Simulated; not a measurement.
**GeH− (singlet): wave-function methods side by side at distance Ge1–H2 = 1.466 Å, aug-cc-pVTZ**

How much of the correlation energy of GeH− (singlet) does each wave-function method recover here?

Program: an electronic-structure code, Gaussian basis. Level of theory: aug-cc-pVTZ, core rule «outside noble gas», up to 14 orbitals frozen. These are calculated values, not measurements.

To be run: UHF; CCSD(T) on RHF; CCSD(T) on UHF; BCCD(T) on RHF; CCSDT(Q) on RHF; CCSDT(Q) on UHF; CCSDTQ on RHF; CASSCF and MRCISD+Q, 2 electrons in 2 orbitals; CASSCF and NEVPT2, 2 electrons in 2 orbitals; CASSCF and MRCISD+Q, 6 electrons in 5 orbitals; CASSCF and NEVPT2, 6 electrons in 5 orbitals; Full CI.

3 further runs of the same task are left out: 3 that didn't finish.

### 1 The geometry

The geometry derives from a PBE0/def2-TZVPD stationary point (not a proven minimum). One bond is set to the value named and the two fragments are kept rigid. No spin-orbit coupling is included. The filled d shell of Ge may be among the frozen orbitals whatever the setting's name suggests; the logs give the count.

2 atoms, charge -1, spin multiplicity 1.

Atoms are counted from 1 here; the program's logs count them from 0.

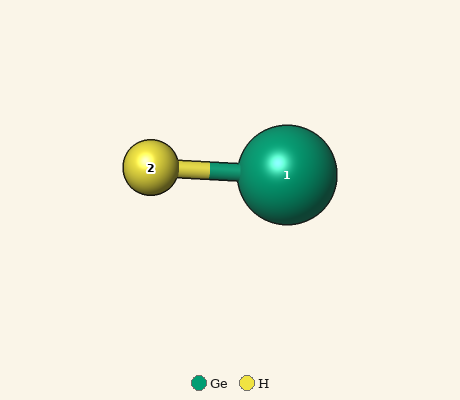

The geometry (germanium teal, hydrogen yellow); atoms are numbered from 1 in the order of the file.

In the tables R marks a restricted determinant and U an unrestricted one; 'pair' is the active space of 2 electrons in 2 orbitals; 'valence' is the active space of 6 electrons in 5 orbitals; energies count from the table's Hartree-Fock row.

### 2 UHF

in.yaml reads:

```yaml
crystal:
  periodic: [false, false, false]
  atoms:
    - {symbol: Ge, position_ang: [0.000000, 0.000000, 0.000000]}
    - {symbol: H, position_ang: [0.000000, 0.000000, 1.466000]}
basis:
  gaussian: {orbitals: aug-cc-pVTZ}
total_charge: -1
magnetization: {spin_polarized: true, initial_magnetization: 0}
hamiltonian: {xc: hf}
output: {orbitals: {seedname: orbitals}}
```

Command:

```sh
$ dft run in.yaml --threads 1 --pin off --events-out ev --progress --plain --max-ram 3956MiB --backend cpu
```

What it wrote:

```text
Functional definition: HF
  name "HF"
  cite "Fock, Z. Phys. 61, 126 (1930) doi:10.1007/BF01340294"
  parent pbe
  exchange = exact_x
  correlation = 0
627 factors; their error is unknown
mean field evaluation 1: about -56485.8284 eV, gradient 1.1e1 eV
mean field evaluation 2: about -56487.1256 eV, gradient 7.3e0 eV
mean field evaluation 4: about -56487.3281 eV, gradient 4.1e-1 eV
mean field evaluation 8: about -56488.3547 eV, gradient 1.1e-1 eV
mean field evaluation 16: about -56488.5147 eV, gradient 1.1e0 eV
mean field evaluation 32: about -56488.3549 eV, gradient 1.8e-3 eV
mean field evaluation 64: about -56488.3189 eV, gradient 1.2e0 eV
mean field -56489.34082229 eV, -2075.9449853689 hartree, gradient 7.1e-6 eV, S^2 1.034260; 2 other end points of the search recorded, 0 dependent functions left out
reference -56489.34082229 eV, -2075.9449853689 hartree; 17, 17 occupied and 65, 65 virtual orbitals, 627 factors
Total energy: -56489.34082229 eV, -2075.9449853689 hartree
```

Wall time 2.4 s (1 thread of AMD EPYC 7R13, shared host).

From the report: ⟨S²⟩ of the determinant 1.034 (pure singlet: 0.00). The determinant is far from a pure spin state, so its energy mixes those of several spin states (harmless only where they are near-degenerate, as at dissociation).

The unrestricted solution breaks the spin symmetry, so the restricted determinant is unstable here.

### 3 CCSD(T) on RHF

in.yaml, as its differences from that of step 2:

```diff
@@ -8,4 +8,4 @@
 total_charge: -1
-magnetization: {spin_polarized: true, initial_magnetization: 0}
-hamiltonian: {xc: hf}
-output: {orbitals: {seedname: orbitals}}
+magnetization: {spin_polarized: false}
+correlation: {method: ccsd_t, electrons: outside_noble_gas}
+output: {forces: true}
```

Launched as before.

What it wrote (excerpt; [...] marks lines left out):

```text
Functional definition: HF
  name "HF"
  cite "Fock, Z. Phys. 61, 126 (1930) doi:10.1007/BF01340294"
  parent pbe
[...]
502 factors; integrals over basis functions are off by at most 1.4e-3 eV
[...]
mean field -56488.35524009 eV, -2075.9087658910 hartree, gradient 1.3e-6 eV, S^2 0.000000; 7 other end points of the search recorded, 0 dependent functions left out; unrestricted orbitals would lower it
determinant -56488.35524009 eV, -2075.9087658910 hartree, with singles and doubles -56491.97995974 eV, -2076.0419718812 hartree
determinant -56480.72243235 eV, -2075.6282653804 hartree, with singles and doubles -56484.84364692 eV, -2075.7797172222 hartree
14 core orbitals not correlated: weight in the atoms' cores, before any rotation towards them, 1.000 or more for the frozen orbitals, at most 0.000 for the correlated occupied ones
reference -56488.35524009 eV, -2075.9087658910 hartree; 3, 3 occupied and 65, 65 virtual orbitals, 502 factors
second order -2.90767020 eV of doubles, -0.00000000 eV of singles
cycle   1  -3.53045400 eV  change   -1.7e-1 eV  update   2.3e-2
[...]
cycle  13  -3.53951358 eV  change    6.8e-8 eV  update   7.9e-7
perturbative correction -0.16984374 eV, -0.0062416423 hartree
[...]
Total energy: -56492.06459740 eV, -2076.0450822579 hartree
Atom 0 at     0.000000     0.000000     0.000000 Å, force    -0.000000     0.000000    -2.697056 eV/Å
Atom 1 at     0.000000     0.000000     1.466000 Å, force     0.000000    -0.000000     2.697056 eV/Å
Dipole moment:    -0.000000    -0.000000     0.045965 e Å
```

Wall time 7 s (1 thread of AMD EPYC 7R13, shared host).

From the report: correlation -3.7094 eV; T1 0.016; largest double amplitude 0.12.

### 4 CCSD(T) on UHF

in.yaml, as its differences from that of step 3:

```diff
@@ -8,3 +8,3 @@
 total_charge: -1
-magnetization: {spin_polarized: false}
+magnetization: {spin_polarized: true, initial_magnetization: 0}
 correlation: {method: ccsd_t, electrons: outside_noble_gas}
```

The command is unchanged.

What it wrote (excerpt; [...] marks lines left out):

```text
Functional definition: HF
  name "HF"
  cite "Fock, Z. Phys. 61, 126 (1930) doi:10.1007/BF01340294"
  parent pbe
[...]
502 factors; integrals over basis functions are off by at most 1.4e-3 eV
[...]
mean field -56489.34116673 eV, -2075.9449980268 hartree, gradient 1.6e-6 eV, S^2 1.034260; 17 other end points of the search recorded, 0 dependent functions left out
determinant -56489.34116673 eV, -2075.9449980268 hartree, with singles and doubles -56492.48611822 eV, -2076.0605728623 hartree
determinant -56487.85609505 eV, -2075.8904226489 hartree, with singles and doubles -56490.73271783 eV, -2075.9961365864 hartree
determinant -56487.46408958 eV, -2075.8760167138 hartree, with singles and doubles -56490.28875326 eV, -2075.9798211892 hartree
determinant -56486.92024734 eV, -2075.8560308801 hartree, with singles and doubles -56489.91038344 eV, -2075.9659163549 hartree
[...]
14 core orbitals not correlated: weight in the atoms' cores, before any rotation towards them, 0.999 or more for the frozen orbitals, at most 0.000 for the correlated occupied ones
reference -56489.34116673 eV, -2075.9449980268 hartree; 3, 3 occupied and 65, 65 virtual orbitals, 502 factors
second order -2.49171715 eV of doubles, -0.00000000 eV of singles
cycle   1  -3.08025503 eV  change   -1.9e-1 eV  update   1.9e-2
[...]
cycle  15  -3.09144151 eV  change    4.2e-7 eV  update   8.0e-7
perturbative correction -0.15006497 eV, -0.0055147859 hartree
WARN: the results are in doubt because among natural orbitals full CI differs from the method by +0.358 eV
[...]
Total energy: -56492.58267322 eV, -2076.0641211928 hartree
Atom 0 at     0.000000     0.000000     0.000000 Å, force    -0.000000    -0.000000    -2.726643 eV/Å
Atom 1 at     0.000000     0.000000     1.466000 Å, force     0.000000     0.000000     2.726643 eV/Å
Dipole moment:    -0.000000     0.000000     0.046582 e Å
In doubt: among natural orbitals full CI differs from the method by +0.358 eV
```

Wall time 39 s (1 thread of AMD EPYC 7R13, shared host); peak memory 0.41 GiB.

From the report: ⟨S²⟩ of the determinant 1.034 (pure singlet: 0.00); correlation -3.2415 eV; T1 0.019; largest double amplitude 0.12. The determinant is far from a pure spin state, so its energy mixes those of several spin states (harmless only where they are near-degenerate, as at dissociation). The program marks this result as in doubt; its last lines say why.

### 5 BCCD(T) on RHF

in.yaml reads:

```yaml
crystal:
  periodic: [false, false, false]
  atoms:
    - {symbol: Ge, position_ang: [0.000000, 0.000000, 0.000000]}
    - {symbol: H, position_ang: [0.000000, 0.000000, 1.466000]}
basis:
  gaussian: {orbitals: aug-cc-pVTZ}
total_charge: -1
magnetization: {spin_polarized: false}
correlation: {method: bccd_t, electrons: outside_noble_gas}
```

The command is unchanged.

What it wrote (excerpt; [...] marks lines left out):

```text
Functional definition: HF
  name "HF"
  cite "Fock, Z. Phys. 61, 126 (1930) doi:10.1007/BF01340294"
  parent pbe
[...]
502 factors; integrals over basis functions are off by at most 1.4e-3 eV
[...]
mean field -56488.35524009 eV, -2075.9087658910 hartree, gradient 1.3e-6 eV, S^2 0.000000; 7 other end points of the search recorded, 0 dependent functions left out; unrestricted orbitals would lower it
determinant -56488.35524009 eV, -2075.9087658910 hartree, with singles and doubles -56491.97995974 eV, -2076.0419718812 hartree
determinant -56480.72243235 eV, -2075.6282653804 hartree, with singles and doubles -56484.84364692 eV, -2075.7797172222 hartree
14 core orbitals not correlated: weight in the atoms' cores, before any rotation towards them, 1.000 or more for the frozen orbitals, at most 0.000 for the correlated occupied ones
reference -56488.35524009 eV, -2075.9087658910 hartree; 3, 3 occupied and 65, 65 virtual orbitals, 502 factors
second order -2.90767020 eV of doubles, -0.00000000 eV of singles
cycle   1  -3.52889726 eV  change   -1.7e-1 eV  update   2.3e-2
[...]
cycle  11  -3.53544224 eV  change   -6.2e-7 eV  update   5.9e-6
perturbative correction -0.17368658 eV, -0.0063828639 hartree
Total energy: -56492.06436891 eV, -2076.0450738608 hartree
```

Wall time 6 s (1 thread of AMD EPYC 7R13, shared host).

From the report: correlation -3.7091 eV; largest double amplitude 0.11.

### 6 CCSDT(Q) on RHF

in.yaml, as its differences from that of step 5:

```diff
@@ -9,2 +9,2 @@
 magnetization: {spin_polarized: false}
-correlation: {method: bccd_t, electrons: outside_noble_gas}
+correlation: {method: ccsdt_q, electrons: outside_noble_gas}
```

Launched as before.

What it wrote (excerpt; [...] marks lines left out):

```text
Functional definition: HF
  name "HF"
  cite "Fock, Z. Phys. 61, 126 (1930) doi:10.1007/BF01340294"
  parent pbe
[...]
862 factors; integrals over basis functions are off by at most 2.3e-7 eV
[...]
mean field -56488.35525208 eV, -2075.9087663314 hartree, gradient 2.8e-6 eV, S^2 0.000000; 6 other end points of the search recorded, 0 dependent functions left out; unrestricted orbitals would lower it
determinant -56488.35525208 eV, -2075.9087663314 hartree, with singles and doubles -56491.97999145 eV, -2076.0419730464 hartree
determinant -56480.72244119 eV, -2075.6282657049 hartree, with singles and doubles -56484.84366725 eV, -2075.7797179691 hartree
14 core orbitals not correlated: weight in the atoms' cores, before any rotation towards them, 1.000 or more for the frozen orbitals, at most 0.000 for the correlated occupied ones
reference -56488.35525208 eV, -2075.9087663314 hartree; 3, 3 occupied and 65, 65 virtual orbitals, 862 factors
second order -2.90768936 eV of doubles, -0.00000000 eV of singles
cycle   1  -3.31660282 eV  change   -4.1e-1 eV  update   7.6e-2
[...]
cycle  22  -3.84485013 eV  change    2.3e-7 eV  update   4.6e-7
perturbative correction -0.04774087 eV, -0.0017544448 hartree
Total energy: -56492.24784308 eV, -2076.0518164124 hartree
```

Run time: 24 s. Hardware: 1 thread of AMD EPYC 7R13, shared host; peak memory 0.4 GiB.

From the report: correlation -3.8926 eV; T1 0.022; largest double amplitude 0.47.

### 7 CCSDT(Q) on UHF

in.yaml, as its differences from that of step 6:

```diff
@@ -8,3 +8,3 @@
 total_charge: -1
-magnetization: {spin_polarized: false}
+magnetization: {spin_polarized: true, initial_magnetization: 0}
 correlation: {method: ccsdt_q, electrons: outside_noble_gas}
```

Command:

```sh
$ dft run in.yaml --threads 5 --pin off --events-out ev --progress --plain --max-ram 130560MiB --backend cuda --devices 0, --max-vram 75GiB
```

What it wrote (excerpt; [...] marks lines left out):

```text
Functional definition: HF
  name "HF"
  cite "Fock, Z. Phys. 61, 126 (1930) doi:10.1007/BF01340294"
  parent pbe
[...]
862 factors; integrals over basis functions are off by at most 2.3e-7 eV
[...]
mean field -56489.34117876 eV, -2075.9449984689 hartree, gradient 2.5e-6 eV, S^2 1.034260; 17 other end points of the search recorded, 0 dependent functions left out
determinant -56489.34117876 eV, -2075.9449984689 hartree, with singles and doubles -56492.48613625 eV, -2076.0605735249 hartree
determinant -56487.85610996 eV, -2075.8904231971 hartree, with singles and doubles -56490.73274051 eV, -2075.9961374197 hartree
determinant -56487.46410407 eV, -2075.8760172463 hartree, with singles and doubles -56490.28879795 eV, -2075.9798228318 hartree
determinant -56486.92025965 eV, -2075.8560313325 hartree, with singles and doubles -56489.91040416 eV, -2075.9659171165 hartree
[...]
determinant -56486.10821935 eV, -2075.8261894019 hartree, with singles and doubles -56489.42063885 eV, -2075.9479185733 hartree
determinant -56488.35525208 eV, -2075.9087663314 hartree, with singles and doubles -56491.96325394 eV, -2076.0413579542 hartree
14 core orbitals not correlated: weight in the atoms' cores, before any rotation towards them, 0.999 or more for the frozen orbitals, at most 0.000 for the correlated occupied ones
reference -56489.34117876 eV, -2075.9449984689 hartree; 3, 3 occupied and 65, 65 virtual orbitals, 862 factors
second order -2.49172548 eV of doubles, -0.00000000 eV of singles
cycle   1  -2.88788629 eV  change   -4.0e-1 eV  update   6.9e-2
[...]
cycle  24  -3.41783449 eV  change    1.0e-7 eV  update   1.9e-7
perturbative correction -0.05655819 eV, -0.0020784751 hartree
WARN: the results are in doubt because among natural orbitals full CI differs from the method by +0.718 eV
Total energy: -56492.81557144 eV, -2076.0726800447 hartree
In doubt: among natural orbitals full CI differs from the method by +0.718 eV
```

It took 5 s on 1 × H100 with 5 threads of AMD EPYC 7R13, shared host; peak host memory 0.83 GiB.

From the report: ⟨S²⟩ of the determinant 1.034 (pure singlet: 0.00); correlation -3.4744 eV; T1 0.022; largest double amplitude 0.50. The determinant is far from a pure spin state, so its energy mixes those of several spin states (harmless only where they are near-degenerate, as at dissociation). The program marks this result as in doubt; its last lines say why.

### 8 CCSDTQ on RHF

in.yaml, as its differences from that of step 7:

```diff
@@ -8,3 +8,3 @@
 total_charge: -1
-magnetization: {spin_polarized: true, initial_magnetization: 0}
-correlation: {method: ccsdt_q, electrons: outside_noble_gas}
+magnetization: {spin_polarized: false}
+correlation: {method: ccsdtq, electrons: outside_noble_gas}
```

Launched as before.

What it wrote (excerpt; [...] marks lines left out):

```text
Functional definition: HF
  name "HF"
  cite "Fock, Z. Phys. 61, 126 (1930) doi:10.1007/BF01340294"
  parent pbe
[...]
862 factors; integrals over basis functions are off by at most 2.3e-7 eV
[...]
mean field -56488.35525208 eV, -2075.9087663314 hartree, gradient 2.8e-6 eV, S^2 0.000000; 6 other end points of the search recorded, 0 dependent functions left out; unrestricted orbitals would lower it
determinant -56488.35525208 eV, -2075.9087663314 hartree, with singles and doubles -56491.97998818 eV, -2076.0419729263 hartree
determinant -56480.72244119 eV, -2075.6282657049 hartree, with singles and doubles -56484.84366627 eV, -2075.7797179334 hartree
14 core orbitals not correlated: weight in the atoms' cores, before any rotation towards them, 1.000 or more for the frozen orbitals, at most 0.000 for the correlated occupied ones
reference -56488.35525208 eV, -2075.9087663314 hartree; 3, 3 occupied and 65, 65 virtual orbitals, 862 factors
second order -2.90768936 eV of doubles, -0.00000000 eV of singles
cycle   1  -3.31660465 eV  change   -4.1e-1 eV  update   7.6e-2
[...]
cycle  26  -3.88119769 eV  change   -1.8e-7 eV  update   2.6e-7
WARN: these amplitudes may be one of several solutions (largest doubles amplitude 0.53, level shift 0.00 eV)
Total energy: -56492.23644976 eV, -2076.0513977157 hartree
```

It took 13 s on 1 × H100 with 5 threads of AMD EPYC 7R13, shared host; peak host memory 0.84 GiB.

From the report: correlation -3.8812 eV; T1 0.023; largest double amplitude 0.53. The report flags that the cluster equations may have other roots.

### 9 CASSCF and MRCISD+Q, 2 electrons in 2 orbitals

in.yaml, as its differences from that of step 8:

```diff
@@ -8,3 +8,2 @@
 total_charge: -1
-magnetization: {spin_polarized: false}
-correlation: {method: ccsdtq, electrons: outside_noble_gas}
+correlation: {method: fic_mrcisd_q, electrons: outside_noble_gas, active_space: {window: {electrons: 2, orbitals: 2}}}
```

Launched as before.

What it wrote (excerpt; [...] marks lines left out):

```text
Functional definition: HF
  name "HF"
  cite "Fock, Z. Phys. 61, 126 (1930) doi:10.1007/BF01340294"
  parent pbe
[...]
502 factors; integrals over basis functions are off by at most 1.4e-3 eV
[...]
mean field -56488.35524009 eV, -2075.9087658910 hartree, gradient 1.3e-6 eV, S^2 0.000000; 7 other end points of the search recorded, 0 dependent functions left out; unrestricted orbitals would lower it
reference -56488.35524009 eV, -2075.9087658910 hartree; 17, 17 occupied and 65, 65 virtual orbitals, 502 factors
state -56488.77435377 eV, -2075.9241680345 hartree
contracted CI cycle   1: correlation 0.00000000 eV, 0.0000000000 hartree, residual 1.31e1 eV
contracted CI cycle   2: correlation -3.05618799 eV, -0.1123128370 hartree, residual 2.17e0 eV
contracted CI cycle   3: correlation -3.16023783 eV, -0.1161365980 hartree, residual 5.45e-1 eV
[...]
contracted CI cycle   8: correlation -3.00176284 eV, -0.1103127495 hartree, residual 7.04e-2 eV
contracted CI cycle   9: correlation -3.00192262 eV, -0.1103186214 hartree, residual 3.34e-2 eV
contracted CI cycle  10: correlation -3.00195928 eV, -0.1103199688 hartree, residual 1.57e-2 eV
contracted CI cycle  11: correlation -3.00196725 eV, -0.1103202617 hartree, residual 7.24e-3 eV
contracted CI cycle  12: correlation -3.00196896 eV, -0.1103203244 hartree, residual 3.29e-3 eV
contracted CI cycle  13: correlation -3.00196930 eV, -0.1103203368 hartree, residual 1.38e-3 eV
contracted CI cycle  14: correlation -3.00196936 eV, -0.1103203390 hartree, residual 6.13e-4 eV
state -56488.76233225 eV, -2075.9237262518 hartree; corrected -56492.07219009 eV, -2076.0453612839 hartree
state -56488.77435377 eV, -2075.9241680345 hartree; corrected -56492.22530193 eV, -2076.0509880404 hartree
the orbitals are reached from those of the next higher spin: the first search ends at -56488.76209817 eV, -2075.9237176496 hartree
Total energy: -56492.22530193 eV, -2076.0509880404 hartree
```

It took 2.8 s on 1 × H100 with 5 threads of AMD EPYC 7R13, shared host; peak host memory 0.81 GiB.

From the report: 4 determinants; active occupations 1.00, 1.00.

### 10 CASSCF and NEVPT2, 2 electrons in 2 orbitals

in.yaml, as its differences from that of step 9:

```diff
@@ -8,2 +8,2 @@
 total_charge: -1
-correlation: {method: fic_mrcisd_q, electrons: outside_noble_gas, active_space: {window: {electrons: 2, orbitals: 2}}}
+correlation: {method: sc_nevpt2, electrons: outside_noble_gas, active_space: {window: {electrons: 2, orbitals: 2}}}
```

Same command.

What it wrote (excerpt; [...] marks lines left out):

```text
Functional definition: HF
  name "HF"
  cite "Fock, Z. Phys. 61, 126 (1930) doi:10.1007/BF01340294"
  parent pbe
[...]
502 factors; integrals over basis functions are off by at most 1.4e-3 eV
[...]
mean field -56488.35524009 eV, -2075.9087658910 hartree, gradient 1.3e-6 eV, S^2 0.000000; 7 other end points of the search recorded, 0 dependent functions left out; unrestricted orbitals would lower it
reference -56488.35524009 eV, -2075.9087658910 hartree; 17, 17 occupied and 65, 65 virtual orbitals, 502 factors
state -56488.77435377 eV, -2075.9241680345 hartree
state -56488.77435377 eV, -2075.9241680345 hartree; corrected -56491.61013579 eV, -2076.0283811018 hartree
state -56488.76233225 eV, -2075.9237262518 hartree
state -56488.76233225 eV, -2075.9237262518 hartree; corrected -56491.28525517 eV, -2076.0164419590 hartree
state -56488.77435377 eV, -2075.9241680345 hartree; corrected -56491.61013579 eV, -2076.0283811018 hartree
the orbitals are reached from those of the next higher spin: the first search ends at -56488.76209817 eV, -2075.9237176496 hartree
Total energy: -56491.61013579 eV, -2076.0283811018 hartree
```

Wall time 2 s (1 × H100 with 5 threads of AMD EPYC 7R13, shared host); peak host memory 0.78 GiB.

From the report: 4 determinants; active occupations 1.00, 1.00.

(Continued in part 2 of 2.)
